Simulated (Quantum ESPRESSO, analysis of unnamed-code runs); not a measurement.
# Vibrations at H_i in BaWO4 (I4_1/a) from displaced atoms (Quantum ESPRESSO), part 2 of 2

Aim: the highest vibrational modes at H_i in BaWO4 (I4_1/a), charge +1, from forces under small displacements. Model: a cell of 48 host atoms with 1 H put in.

Quantum ESPRESSO 7.5; Quantum ESPRESSO plane-wave DFT, PBEsol, GBRV 1.5 PBEsol potentials; relaxation and finite-displacement force constants of a defect supercell.

So far: Set-up; Relaxation.

### Step 2. Relaxation (continued)

Level of this step: Quantum ESPRESSO plane-wave DFT, PBEsol, GBRV 1.5 PBEsol potentials; relaxation of all atoms of a defect supercell at fixed charge in a uniform background (Quantum ESPRESSO).

Relaxation path (22 of 55):

```
step  energy less that of the first step (eV)
   0                                   0.0000
   3                                  -0.9442
   5                                  -1.2201
   8                                  -1.4261
  10                                  -1.6129
  13                                  -1.8657
  15                                  -2.0095
  18                                  -2.0938
  21                                  -2.1727
  23                                  -2.2083
  26                                  -2.2391
  28                                  -2.2541
  31                                  -2.2615
  33                                  -2.2650
  36                                  -2.2693
  39                                  -2.2718
  41                                  -2.2728
  44                                  -2.2740
  46                                  -2.2745
  49                                  -2.2753
  51                                  -2.2756
  54                                  -2.2759
```

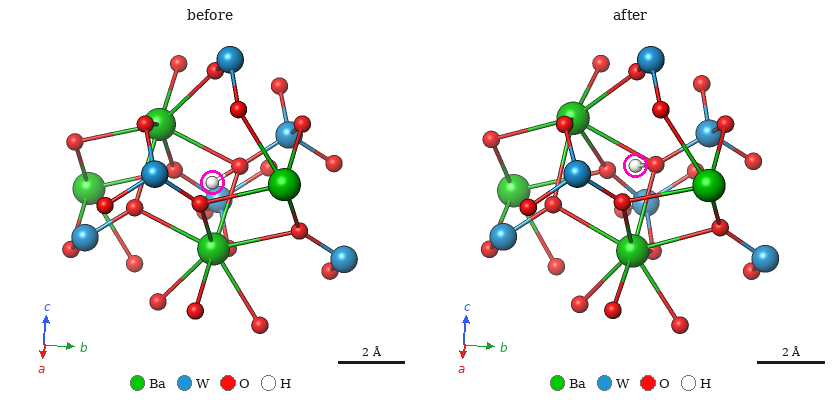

Before and after: the atoms that start within 5 Å of the centre. H49, which moves most, is ringed if it is among them.

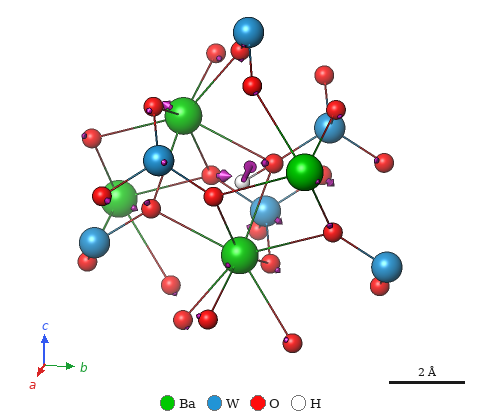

Displacements in the relaxation near the centre, exaggerated; the longest in the cell stands for 1.12 Å.

The atoms that moved most (Å):

```
atom      dx      dy      dz  length
 H49  -0.796  -0.782   0.064   1.118
 O37  -0.123   0.410   0.081   0.436
 Ba1   0.225  -0.091   0.170   0.296
 O36  -0.160   0.053  -0.160   0.232
 W14  -0.126   0.114  -0.118   0.207
 O30   0.058  -0.185  -0.036   0.197
 Ba5  -0.089   0.127  -0.071   0.170
 Ba7   0.112   0.079   0.069   0.153
```

From the first step to the last the energy fell by 2.276 eV, and the largest move was 1.12 Å (H49).

### Step 3. Displaced atoms

Forces at +u and −u give one row of force constants by a central difference; the threshold is tighter, since small differences of forces are read.

4 atoms, the light atom and those nearest to it (W14, O30, O37 and H49) are moved by ±0.015 Å along x, y and z, one at a time: 24 runs. The first:

pw.in reads:

```
&CONTROL
  calculation = 'scf'
  prefix = 'pwscf'
  outdir = './tmp'
  pseudo_dir = './pseudo'
  tprnfor = .true.
  disk_io = 'low'
/
&SYSTEM
  ibrav = 0
  nat = 49
  ntyp = 4
  ecutwfc = 45
  ecutrho = 360
  nbnd = 200
  occupations = 'smearing'
  smearing = 'fd'
  degauss = 0.00073499
  tot_charge = 1
  nosym = .true.
/
&ELECTRONS
  conv_thr = 1d-09
  electron_maxstep = 100
  mixing_beta = 0.5
  startingpot = 'file'
  startingwfc = 'file'
/
ATOMIC_SPECIES
Ba   137.3270 ba_pbesol_v1.uspp.F.UPF
W    183.8400 w_pbesol_v1.2.uspp.F.UPF
O     15.9990 o_pbesol_v1.2.uspp.F.UPF
H      1.0080 h_pbesol_v1.4.uspp.F.UPF
CELL_PARAMETERS angstrom
   5.6164791745    5.6164791745    0.0000000000
  -5.6164791745    5.6164791745    0.0000000000
   0.0000000000    0.0000000000   12.5759294752
ATOMIC_POSITIONS crystal
Ba     0.2622758942    0.2222420780    0.7631788025
Ba     0.2599794054    0.7528780010    0.2465228727
[... 5 atom lines left out ...]
Ba     0.5066291027    0.4911070965    0.4966326170
[... 21 atom lines left out ...]
O      0.2903698035    0.5501698678    0.6682366156
[... 2 atom lines left out ...]
O      0.4367451765    0.1744892123    0.5808965561
[... 3 atom lines left out ...]
O      0.0757731215    0.3670869105    0.5869570894
[... 11 atom lines left out ...]
H      0.1889072540    0.4730082694    0.6341820988
K_POINTS gamma
```

Command:

```console
$ OMP_NUM_THREADS=1 mpirun -n 4 pw.x -in pw.in > pw.out
```

The program printed:

```text
[shortened: banners, details of potentials and solvers, and blank lines are left out]
[banner, memory and clock lines left out]
     gamma-point specific algorithms are used
     one sub-group per band group will be used
     bravais-lattice index     =            0
     lattice parameter (alat)  =      15.0099  a.u.
     unit-cell volume          =    5354.2050 (a.u.)^3
     number of atoms/cell      =           49
     number of atomic types    =            4
     number of electrons       =       384.00
     number of Kohn-Sham states=          200
     kinetic-energy cutoff     =      45.0000  Ry
     charge density cutoff     =     360.0000  Ry
     scf convergence threshold =      1.0E-09
     mixing beta               =       0.5000
     number of iterations used =            8  plain     mixing
     Exchange-correlation= SLA  PW   PSX  PSC
                           (   1   4  10   8   0   0   0)
     crystal axes: (cart. coord. in units of alat)
[...]
Check: negative core charge=   -0.000001
     The initial density is read from file :
     ./tmp/pwscf.save/charge-density
     Self-consistent Calculation
     iteration #  1     ecut=    45.00 Ry     beta= 0.50
     total energy              =   -2871.35133437 Ry
     estimated scf accuracy    <       0.08666072 Ry
     iteration #  2     ecut=    45.00 Ry     beta= 0.50
[...]
total energy              =   -2871.37952183 Ry
     estimated scf accuracy    <          4.2E-09 Ry
     iteration # 13     ecut=    45.00 Ry     beta= 0.50
[...]
k = 0.0000 0.0000 0.0000 ( 13588 PWs)   bands (ev):
   -67.5932 -67.2891 -66.9550 -66.9303 -66.9191 -66.8823 -66.8770 -66.8751
[...]
the Fermi energy is     8.6723 ev
!    total energy              =   -2871.37952183 Ry
     estimated scf accuracy    <          4.9E-10 Ry
[...]
convergence has been achieved in  13 iterations
     Forces acting on atoms (cartesian axes, Ry/au):
     atom    1 type  1   force =     0.00056097   -0.00001495    0.00058557
[...]
Total force =     0.042941     Total SCF correction =     0.000057
```

Force on H49 when it is itself moved (eV/Å):

```
move       Fx       Fy       Fz
  −x   0.0790   0.0204   0.0263
  +x  -0.0878  -0.0182  -0.0233
  −y   0.0126   0.1186   0.0226
  +y  -0.0263  -0.1439  -0.0338
  −z   0.0200   0.0264   0.0904
  +z  -0.0296  -0.0294  -0.0869
```

### Step 4. The modes

The force constants among the moved atoms are symmetrised, corrected on the diagonal by the sum over all atoms, weighted by the masses and diagonalised.

Frequencies (cm⁻¹): 167, 223, 238, 248, 316, 326, 381, 736, 751, 1061, 1271, 1755.

The highest, neighbours within 1.3 cm⁻¹ together:

```
mode (cm⁻¹)  modes  mostly on  share
       1755      1        H49   0.90
       1271      1        H49   0.95
       1061      1        H49   0.96
        751      1  2 O atoms   0.93
        736      1  2 O atoms   0.90
        381      1  2 O atoms   0.81
        326      1        W14   0.86
        316      1        W14   0.74
```

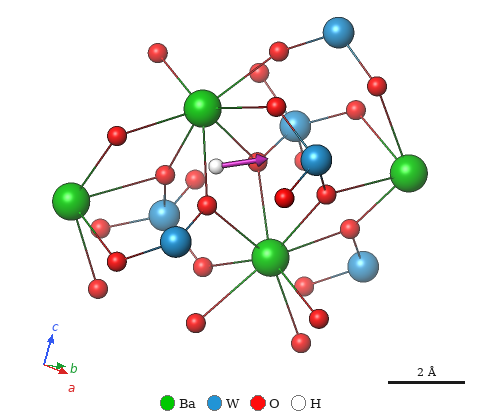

Displacements in the mode at 1755 cm⁻¹; arrows are exaggerated.

With one mass changed (modes that lie mostly on that atom and can be followed):

```
atom  new mass (u)  mode (cm⁻¹)  with the new mass (cm⁻¹)  old over new
 H49         2.014         1755                      1305         1.344
 H49         2.014         1270                       932         1.363
 H49         2.014         1061                       781         1.358
```

### Step 5. What came out

```yaml
atoms_displaced: 4
highest_modes: 1755, 1271, 1061, 751 cm⁻¹
highest_mode_lies_on: H49, share 0.90
```

In words: The highest mode lies at 1755 cm⁻¹, with a share of 0.90 on H49. In the relaxed cell the nearest neighbours of H49 are O30 at 1.10 Å, O37 at 1.37 Å and W14 at 2.38 Å. A mass of 2.01 u on H49 moves the 1755 cm⁻¹ mode to 1305 cm⁻¹, a ratio of 1.344 against 1.414 for the atom alone on a fixed wall. The host's spectrum isn't part of this session; modes inside it are discrete here only because the other atoms are held. Limits: harmonic modes at zero temperature, one cell at the zone centre, and PBEsol's own bond lengths, which move frequencies by a few per cent; hydrogen in a bridge or a short hydrogen bond is strongly anharmonic, and modes on the outer displaced atoms depend on the cut.

[Logs are printed without paths, hosts, clocks, repeated set-up lines and the standing remarks that a program may print on its own settings, such as how far it seeks lower states.]

[Hosts, paths, dates, database ids (printed as entryN), source tags and the programs' standing remarks are cut or masked in the printed files.]
